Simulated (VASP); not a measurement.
# Mesh, vacuum, cutoff and functional for a few sheets of PtSe2, part 5 of 5

How far does the level below the vacuum of a few sheets of PtSe2 depend on the numerical settings, and how far on the functional?

VASP 6.6.1, plane waves and PAW; the level of theory is named at each step.

So far, highest filled level below the vacuum (eV): step 2 (the base run, PBEsol) 4.89; step 12 (a lower cutoff, ENCUT 280, PBEsol) 4.88; step 13 (another smearing width, SIGMA 0.02, PBEsol) 4.89; step 14 (another smearing width, SIGMA 0.4, PBEsol) 4.91; step 15 (another level, functional LDA, disp none) 5.10.

**17. Another level, functional RPBE, disp none**

This step: RPBE; plane waves and PAW (Se, Pt) (VASP 6.6.1).

The input, INCAR:

```
SYSTEM = PtSe2
PREC = Normal
ENCUT = 350
EDIFF = 1E-06
NELM = 120
ISMEAR = 0
SIGMA = 0.05
LREAL = .FALSE.
ALGO = Normal
GGA = RP
NBANDS = 28
LASPH = .TRUE.
LORBIT = 11
LWAVE = .FALSE.
LCHARG = .FALSE.
KPAR = 4
IDIPOL = 3
LDIPOL = .TRUE.
DIPOL = 0.5 0.5 0.5
LVHAR = .TRUE.
LVACPOTAV = .TRUE.
```

The input, POSCAR:

```
PtSe2
1.0
    3.7240000000      0.0000000000      0.0000000000
   -1.8620000000      3.2250786040      0.0000000000
    0.0000000000      0.0000000000     22.5930000000
Se Pt
4 2
Direct
    0.3333333330      0.6666666670      0.6680387730
    0.6666666670      0.3333333330      0.5560129240
    0.3333333330      0.6666666670      0.4439870760
    0.6666666670      0.3333333330      0.3319612270
    0.0000000000      0.0000000000      0.6120258490
    0.0000000000      0.0000000000      0.3879741510
```

The input, KPOINTS:

```
Automatic mesh
0
Gamma
9 9 1
0 0 0
```

The projector-augmented-wave data sets are Se and Pt (PBE family, release 64).

The run is started by

```sh
$ mpirun -np 4 vasp_std
```

Output:

```text
[... set-up lines as in an earlier step ...]
 entering main loop
       N       E                     dE             d eps       ncg     rms          rms(c)
DAV:   1     0.281252151485E+03    0.28125E+03   -0.14301E+04   672   0.931E+02
DAV:   2    -0.120066974677E+01   -0.28245E+03   -0.27258E+03   936   0.211E+02
DAV:   3    -0.266806464058E+02   -0.25480E+02   -0.25066E+02   820   0.699E+01
DAV:   4    -0.272833073115E+02   -0.60266E+00   -0.59896E+00   880   0.113E+01
[...]
DAV:  21    -0.258015742813E+02   -0.12511E-05   -0.18982E-07   456   0.156E-03    0.121E-03
DAV:  22    -0.258015755818E+02   -0.13006E-05   -0.15755E-07   480   0.132E-03    0.570E-04
DAV:  23    -0.258015763347E+02   -0.75288E-06   -0.20704E-08   428   0.624E-04
 [... a notice as in an earlier step ...]

   1 F= -.25801576E+02 E0= -.25801576E+02  d E =-.685449E-12
```

Run time: 18 s. Hardware: 4 MPI ranks of Intel Xeon Platinum 8259CL at 2.50GHz (Skylake/Cascade Lake), shared host; peak memory 0.81 GiB.

OUTCAR, selected parts (step 17):

```text
  Total        6.5912821      6.5912821      5.3243558      0.0000000      0.0000000      0.0000000
  in kB       38.9185458     38.9185458     31.4379178      0.0000000      0.0000000      0.0000000
  external PRESSURE =      36.4250031 kB  Pullay stress =       0.0000000 kB

 POSITION                                       TOTAL-FORCE (eV/Angst)
 -----------------------------------------------------------------------------------
     -0.00000      2.15005     15.09300         0.000000     -0.000000      0.966098
      1.86200      1.07503     12.56200        -0.000000      0.000000     -0.466723
     -0.00000      2.15005     10.03100         0.000000     -0.000000      0.466723
      1.86200      1.07503      7.50000         0.000000      0.000000     -0.966098
      0.00000      0.00000     13.82750         0.000000      0.000000     -0.130937
      0.00000      0.00000      8.76550        -0.000000      0.000000      0.130937
 -----------------------------------------------------------------------------------
    total drift:                               -0.000000      0.000000      0.000000

  FREE ENERGIE OF THE ION-ELECTRON SYSTEM (eV)
  ---------------------------------------------------
  free  energy   TOTEN  =       -25.8015763347 eV

  energy  without entropy=      -25.8015763347  energy(sigma->0) =      -25.80157633

[... 2 parts as in an earlier step ...]

[... 1 further part left out ...]
[key lines of the parts left out:]
E-fermi :   0.4875
```

Against the base run its depth below the vacuum changes by -0.12 eV.

**18. Another level, functional optB88-vdW, disp nonlocal**

This step: optB88-vdW; plane waves and PAW (Se, Pt) (VASP 6.6.1).

INCAR: that of step 17 with these lines changed.

```diff
@@ -9,5 +9,9 @@
 ALGO = Normal
-GGA = RP
+GGA = BO
+AGGAC = 0
+LUSE_VDW = .TRUE.
+PARAM1 = 0.1833333333
+PARAM2 = 0.22
+LASPH = .TRUE.
 NBANDS = 28
-LASPH = .TRUE.
 LORBIT = 11
```

POSCAR is that of step 17.

KPOINTS is that of step 17.

The run is started by

```sh
$ mpirun -np 4 vasp_std
```

Output:

```text
[banner, memory and clock lines left out]
running    4 mpi-ranks, on    1 nodes
[...]
|                                                                             |
|               ----> ADVICE to this user running VASP <----                  |
|                                                                             |
|     You have switched on vdW-DFT.                                           |
|     This routine was written and supplied by Jiri Klimes. We recommend      |
|     that you carefully read and cite the following publications:            |
|       J. Klimes, D.R. Bowler, A. Michelides                                 |
|          J. Phys.: Cond Matt. 22 022201 (2010)                              |
|       J. Klimes, D.R. Bowler, A. Michelides                                 |
|          Phys. Rev. B. 83, 195131 (2011)                                    |
|     and references therein.                                                 |
|                                                                             |

 [... a notice as in an earlier step ...]

 LDA part: xc-table for (Slater+PW92), standard interpolation
 POSCAR, INCAR and KPOINTS ok, starting setup
[...]
entering main loop
       N       E                     dE             d eps       ncg     rms          rms(c)
DAV:   1     0.289049823149E+03    0.28905E+03   -0.14261E+04   672   0.931E+02
DAV:   2     0.861889065245E+01   -0.28043E+03   -0.27037E+03   936   0.209E+02
DAV:   3    -0.172694092866E+02   -0.25888E+02   -0.25443E+02   820   0.702E+01
DAV:   4    -0.178545404733E+02   -0.58513E+00   -0.58142E+00   864   0.112E+01
[...]
DAV:  35    -0.162144365279E+02   -0.24639E-05   -0.32338E-06   480   0.108E-02    0.137E-04
DAV:  36    -0.162144387991E+02   -0.22712E-05   -0.38887E-06   488   0.140E-02    0.191E-04
DAV:  37    -0.162144382558E+02    0.54333E-06   -0.52691E-06   496   0.152E-02
 [... a notice as in an earlier step ...]

   1 F= -.16214438E+02 E0= -.16214438E+02  d E =-.452707E-10
```

Wall time 2.6 min (4 MPI ranks); peak memory 1.6 GiB.

From OUTCAR (step 18):

```text
  Total        5.5602331      5.5602331      5.0421722      0.0000000      0.0000000      0.0000000
  in kB       32.8306665     32.8306665     29.7717507      0.0000000      0.0000000      0.0000000
  external PRESSURE =      31.8110279 kB  Pullay stress =       0.0000000 kB

 POSITION                                       TOTAL-FORCE (eV/Angst)
 -----------------------------------------------------------------------------------
     -0.00000      2.15005     15.09300        -0.000000      0.000000      1.063763
      1.86200      1.07503     12.56200         0.000000     -0.000000     -0.746252
     -0.00000      2.15005     10.03100         0.000000      0.000000      0.746252
      1.86200      1.07503      7.50000        -0.000000     -0.000000     -1.063763
      0.00000      0.00000     13.82750         0.000000     -0.000000     -0.203561
      0.00000      0.00000      8.76550        -0.000000      0.000000      0.203561
 -----------------------------------------------------------------------------------
    total drift:                               -0.000000      0.000000      0.000000

  FREE ENERGIE OF THE ION-ELECTRON SYSTEM (eV)
  ---------------------------------------------------
  free  energy   TOTEN  =       -16.2144382558 eV

  energy  without entropy=      -16.2144382557  energy(sigma->0) =      -16.21443826

[... 2 parts as in an earlier step ...]

[... 1 further part left out ...]
[key lines of the parts left out:]
E-fermi :   0.1657
```

Against the base run its depth below the vacuum changes by +0.25 eV.

**19. Another level, functional r2SCAN, disp none**

This step: r2SCAN; plane waves and PAW (Se, Pt) (VASP 6.6.1).

INCAR: that of step 18 with these lines changed.

```diff
@@ -9,7 +9,3 @@
 ALGO = Normal
-GGA = BO
-AGGAC = 0
-LUSE_VDW = .TRUE.
-PARAM1 = 0.1833333333
-PARAM2 = 0.22
+METAGGA = R2SCAN
 LASPH = .TRUE.
```

POSCAR is that of step 18.

KPOINTS is that of step 18.

The run is started by

```sh
$ mpirun -np 4 vasp_std
```

Output:

```text
[banner, memory and clock lines left out]
running    4 mpi-ranks, on    1 nodes
[...]
[... a notice as in an earlier step ...]

 LDA part: xc-table for (None), standard interpolation
 POSCAR, INCAR and KPOINTS ok, starting setup
[...]
entering main loop
       N       E                     dE             d eps       ncg     rms          rms(c)
DAV:   1     0.141090335077E+03    0.14109E+03   -0.14553E+04   672   0.941E+02
DAV:   2    -0.148942964253E+03   -0.29003E+03   -0.28150E+03   952   0.215E+02
DAV:   3    -0.174409817373E+03   -0.25467E+02   -0.24997E+02   812   0.710E+01
DAV:   4    -0.175007540623E+03   -0.59772E+00   -0.59362E+00   868   0.113E+01
[...]
DAV:  18    -0.162832227388E+03   -0.93042E-05   -0.20345E-06   556   0.102E-02    0.175E-03
DAV:  19    -0.162832230968E+03   -0.35793E-05   -0.98617E-07   584   0.657E-03    0.120E-03
DAV:  20    -0.162832231510E+03   -0.54272E-06   -0.29805E-07   480   0.419E-03
 [... a notice as in an earlier step ...]

   1 F= -.16283223E+03 E0= -.16283223E+03  d E =-.134425E-15
```

It took 49 s on 4 MPI ranks; peak memory 0.83 GiB.

OUTCAR, selected parts (step 19):

```text
  Total        2.3710892      2.3710892      3.1238036      0.0000000      0.0000000     -0.0000000
  in kB       14.0002115     14.0002115     18.4446504      0.0000000      0.0000000     -0.0000000
  external PRESSURE =      15.4816911 kB  Pullay stress =       0.0000000 kB

 POSITION                                       TOTAL-FORCE (eV/Angst)
 -----------------------------------------------------------------------------------
     -0.00000      2.15005     15.09300        -0.000000     -0.000000      0.631536
      1.86200      1.07503     12.56200         0.000000     -0.000000     -0.238727
     -0.00000      2.15005     10.03100        -0.000000      0.000000      0.238727
      1.86200      1.07503      7.50000        -0.000000      0.000000     -0.631536
      0.00000      0.00000     13.82750         0.000000      0.000000     -0.179922
      0.00000      0.00000      8.76550         0.000000      0.000000      0.179922
 -----------------------------------------------------------------------------------
    total drift:                               -0.000000      0.000000      0.000000

  FREE ENERGIE OF THE ION-ELECTRON SYSTEM (eV)
  ---------------------------------------------------
  free  energy   TOTEN  =      -162.8322315102 eV

  energy  without entropy=     -162.8322315102  energy(sigma->0) =     -162.83223151

[... 2 parts as in an earlier step ...]

[... 1 further part left out ...]
[key lines of the parts left out:]
E-fermi :   0.1863
```

Against the base run its depth below the vacuum changes by +0.21 eV.

**20. Comparing the runs**

Times are for 4 MPI ranks of Intel Xeon Platinum 8259CL at 2.50GHz (Skylake/Cascade Lake), shared host. Results by setting:

```tsv
no.	functional	highest filled level below the vacuum (eV)	time	memory (GiB)
1	LDA	5.099	15 s	0.72
2	PBE	4.856	19 s	0.81
3	RPBE	4.770	18 s	0.81
4	optB88-vdW	5.134	2.6 min	1.6
5	r2SCAN	5.100	49 s	0.83
```

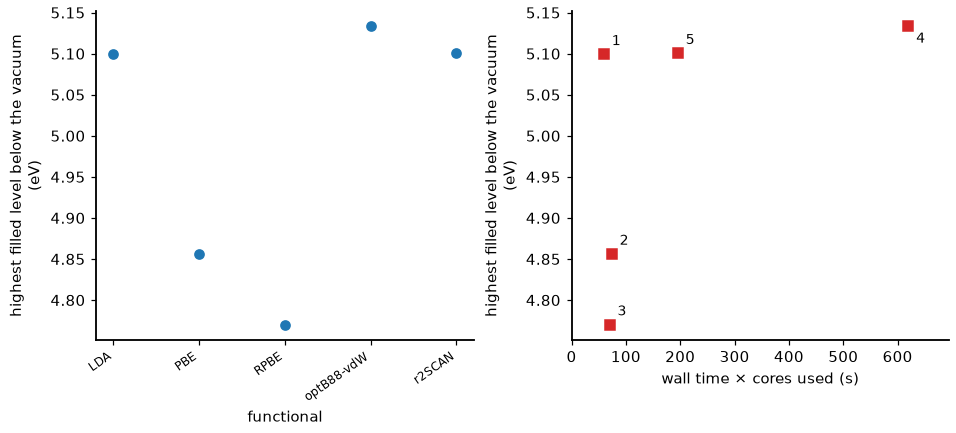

The series as plots; the last panel sets the first result against cost, with the runs numbered as in the table.

**21. With spin orbit coupling**

This step: PBEsol, spin-orbit coupling; plane waves and PAW (Se, Pt) (VASP 6.6.1).

For heavy elements spin-orbit coupling shifts the highest filled levels.

INCAR: that of step 19 with these lines changed.

```diff
@@ -9,5 +9,10 @@
 ALGO = Normal
-METAGGA = R2SCAN
+GGA = PS
+LNONCOLLINEAR = .TRUE.
+MAGMOM = 0 0 0 0 0 0 0 0 0 0 0 0 0 0 0 0 0 0
+NBANDS = 56
+GGA_COMPAT = .FALSE.
 LASPH = .TRUE.
-NBANDS = 28
+LSORBIT = .TRUE.
+LMAXMIX = 4
 LORBIT = 11
```

POSCAR is that of step 19.

KPOINTS is that of step 19.

The run is started by

```sh
$ mpirun -np 4 vasp_ncl
```

Output:

```text
[... set-up lines as in an earlier step ...]
 entering main loop
       N       E                     dE             d eps       ncg     rms          rms(c)
DAV:   1     0.279295496122E+03    0.27930E+03   -0.14054E+04  1360   0.929E+02
DAV:   2    -0.492060118592E+01   -0.28422E+03   -0.27135E+03  1784   0.216E+02
DAV:   3    -0.334787355025E+02   -0.28558E+02   -0.27881E+02  1592   0.733E+01
DAV:   4    -0.343064928753E+02   -0.82776E+00   -0.82009E+00  1672   0.131E+01
[...]
DAV:  21    -0.324438782764E+02   -0.16542E-05   -0.20314E-08   880   0.740E-04    0.201E-04
DAV:  22    -0.324438802190E+02   -0.19426E-05   -0.23270E-08   856   0.503E-04    0.169E-04
DAV:  23    -0.324438810620E+02   -0.84293E-06   -0.13168E-08   864   0.388E-04
 [... a notice as in an earlier step ...]

   1 F= -.32443881E+02 E0= -.32443881E+02  d E =-.853234E-09  mag=    -0.0000     0.0000    -0.0000
```

Elapsed: 74 s, on 4 MPI ranks; peak memory 1.8 GiB; 4.8 min of CPU time.

Parts of OUTCAR (step 21):

```text
  Total        0.9534685      0.9534685      1.0790041     -0.0000000      0.0000000      0.0000000
  in kB        5.6298009      5.6298009      6.3710321     -0.0000000      0.0000000      0.0000000
  external PRESSURE =       5.8768780 kB  Pullay stress =       0.0000000 kB

 POSITION                                       TOTAL-FORCE (eV/Angst)
 -----------------------------------------------------------------------------------
     -0.00000      2.15005     15.09300        -0.000000      0.000000      0.339255
      1.86200      1.07503     12.56200         0.000000     -0.000000     -0.184027
     -0.00000      2.15005     10.03100        -0.000000      0.000000      0.184027
      1.86200      1.07503      7.50000         0.000000     -0.000000     -0.339255
      0.00000      0.00000     13.82750         0.000000      0.000000     -0.171372
      0.00000      0.00000      8.76550         0.000000     -0.000000      0.171372
 -----------------------------------------------------------------------------------
    total drift:                                0.000000      0.000000     -0.000000

  FREE ENERGIE OF THE ION-ELECTRON SYSTEM (eV)
  ---------------------------------------------------
  free  energy   TOTEN  =       -32.4438810620 eV

  energy  without entropy=      -32.4438810611  energy(sigma->0) =      -32.44388106

 magnetization (x)
# of ion       s       p       d       tot
------------------------------------------
    1       -0.000  -0.000   0.000  -0.000
    2        0.000   0.000   0.000   0.000
    3        0.000   0.000   0.000   0.000
    4       -0.000  -0.000   0.000  -0.000
    5        0.000   0.000  -0.000  -0.000
    6       -0.000   0.000  -0.000  -0.000
--------------------------------------------------
tot         -0.000  -0.000  -0.000  -0.000

 magnetization (y)
# of ion       s       p       d       tot
------------------------------------------
    1        0.000  -0.000   0.000  -0.000
    2        0.000  -0.000  -0.000  -0.000
    3        0.000  -0.000  -0.000  -0.000
    4        0.000   0.000   0.000   0.000
    5        0.000   0.000   0.000   0.000
    6        0.000   0.000   0.000   0.000
--------------------------------------------------
tot          0.000   0.000  -0.000  -0.000

 magnetization (z)
# of ion       s       p       d       tot
------------------------------------------
    1        0.000   0.000   0.000   0.000
    2        0.000   0.000   0.000   0.000
    3        0.000   0.000   0.000   0.000
    4        0.000   0.000   0.000   0.000
    5        0.000   0.000   0.000   0.000
    6        0.000   0.000   0.000   0.000
--------------------------------------------------
tot          0.000   0.000   0.000   0.000

[... 1 part as in an earlier step ...]

[... 2 further parts left out ...]
[key lines of the parts left out:]
E-fermi :   0.3203
```

This step gave:

| Quantity | Value |
| --- | --- |
| electronic cycles | 23 |
| free energy (TOTEN) | -32.44 eV |
| Fermi energy | 0.3203 eV |
| vacuum levels | 4.988, 4.988 eV |
| ionisation potentials of the upper and lower face | 4.864, 4.864 eV |
| electron affinities of the upper and lower face | 4.472, 4.472 eV |
| highest filled level below the vacuum | 4.864 eV |
| gap on the k-mesh | 0.3925 eV |
| least direct gap on the k-mesh | 0.8484 eV |

The spin moment in the PAW sphere vanishes on all atoms.

Against the base run its depth below the vacuum changes by -0.02 eV.

**22. Cost and result by level**

Times are for 4 MPI ranks of Intel Xeon Platinum 8259CL at 2.50GHz (Skylake/Cascade Lake), shared host. The series side by side:

```tsv
no.	run	electronic cycles	bands	free energy (TOTEN) (eV)	pressure (GPa)	eigenvalues first band	time	memory (GiB)
1	base run	24	28	-31.65	0.5154	11	20 s	0.82
2	series over the cutoff	20	28	-31.60	-1.523	11	13 s	0.57
3	series over the cutoff	24	28	-31.67	0.5631	11	14 s	0.68
4	series over the smearing	24	28	-31.65	0.5153	11	18 s	0.81
5	series over the smearing	24	28	-31.67	0.5249	11	19 s	0.83
6	with spin orbit coupling	23	56	-32.44	0.5877	33	74 s	1.8
```

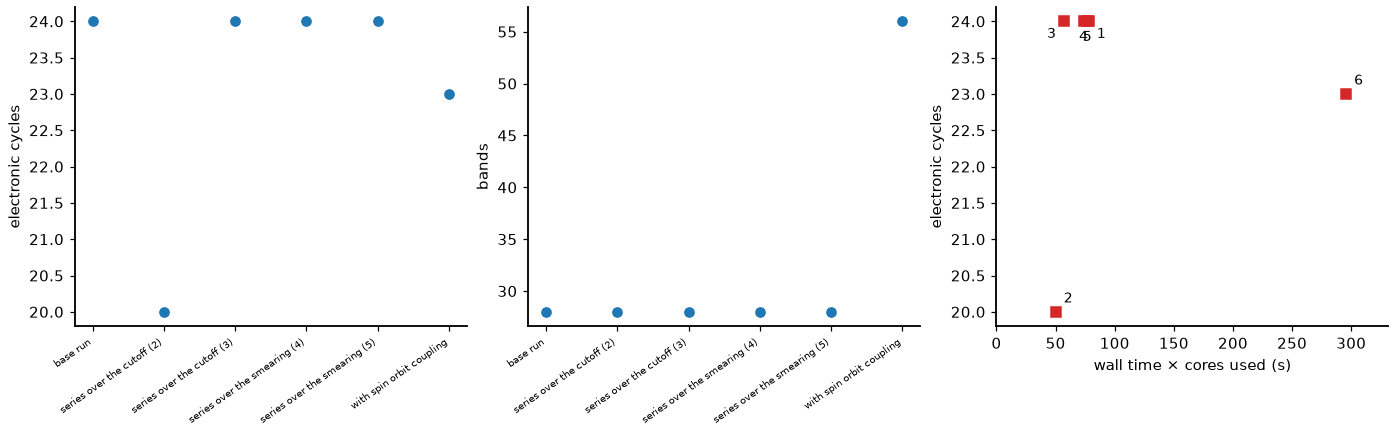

The series as plots; the last panel sets the first result against cost, with the runs numbered as in the table.

**23. All runs together**

This step: slab, study of settings, base PBEsol; plane waves and PAW (VASP 6.6.1).

Derived from the runs above.

Numbers from this step:

* highest filled level below the vacuum: 4.886 eV

Energies of other functionals are not comparable and are left out. All runs:

```tsv
change from the base run	level below the vacuum (eV)	shift (eV)	energy change (meV/atom)	core seconds
base	4.886	0	0	78.4
mesh 3 x 3	5.074	0.188	-25.1	34.4
mesh 6 x 6	5.164	0.278	-3.6	65.6
mesh 12 x 12	4.924	0.038	-0.6	104
vacuum 5 A	-	-	-0.5	32.8
vacuum 8 A	-	-	0.3	37.6
vacuum 24 A	4.888	0.002	-0.2	104
cutoff 210 eV	4.892	0.005	8	50.4
cutoff 280 eV	4.883	-0.003	-3.7	56.8
smearing 0.02 eV	4.886	0	0	73.6
smearing 0.4 eV	4.91	0.024	2	76.8
LDA	5.099	0.213	-	60
PBE	4.856	-0.03	-	74.4
RPBE	4.77	-0.116	-	70.4
optB88-vdW	5.134	0.247	-	620
r2SCAN	5.1	0.214	-	196
spin-orbit coupling	4.864	-0.022	-	296
```

**24. Results**

* highest filled level below the vacuum: 4.89 eV

The base run puts the highest filled level 4.89 eV below the vacuum at the upper face. Among the meshes tried the largest shift is 0.28 eV (mesh 6 x 6, at 0.84 times the cost). The vacuum widths shift it by about 0.01 eV or less. The lower cutoffs shift it by about 0.01 eV or less. Among the smearing widths the largest shift is 0.02 eV (smearing 0.4 eV, at 0.98 times the cost). With vacuum 5 A and vacuum 8 A no flat vacuum forms, so no level is given there, and the line on vacuum widths holds for the others alone. The densest mesh still moves the level by 0.04 eV, so the base mesh is converged no better than that. The functionals span 0.36 eV, from RPBE to optB88-vdW. Where the program printed no vacuum level, the number is read from the planar average about a third of the way across the gap. The program warns that it found no field-free region at its default tolerance, also in runs whose level could not be checked against a flat part of the potential; that adds doubt to those levels. The thickness of the slab was not varied, and the small cell can't reconstruct. Costs come from a shared host, and the base run also writes a finer density of states, so small ratios mean little. All runs hold the atoms as cut and share one family of PAW data sets, so relaxation and each functional's own lattice are left out.

[Lines on the potential files, build, host, timing and source positions are cut from VASP's logs without a mark.]

[Logs are printed without paths, hosts, clocks, repeated set-up lines and the standing remarks that a program may print on its own settings, such as how far it seeks lower states.]

[Hosts, paths, dates, database ids (printed as entryN), source tags and the programs' standing remarks are cut or masked in the printed files.]

[Runs that stopped without an error message from VASP are left out.]

[In band tables of VASP the shares of atoms and orbitals are scaled to a sum of 1 inside the atoms' spheres.]
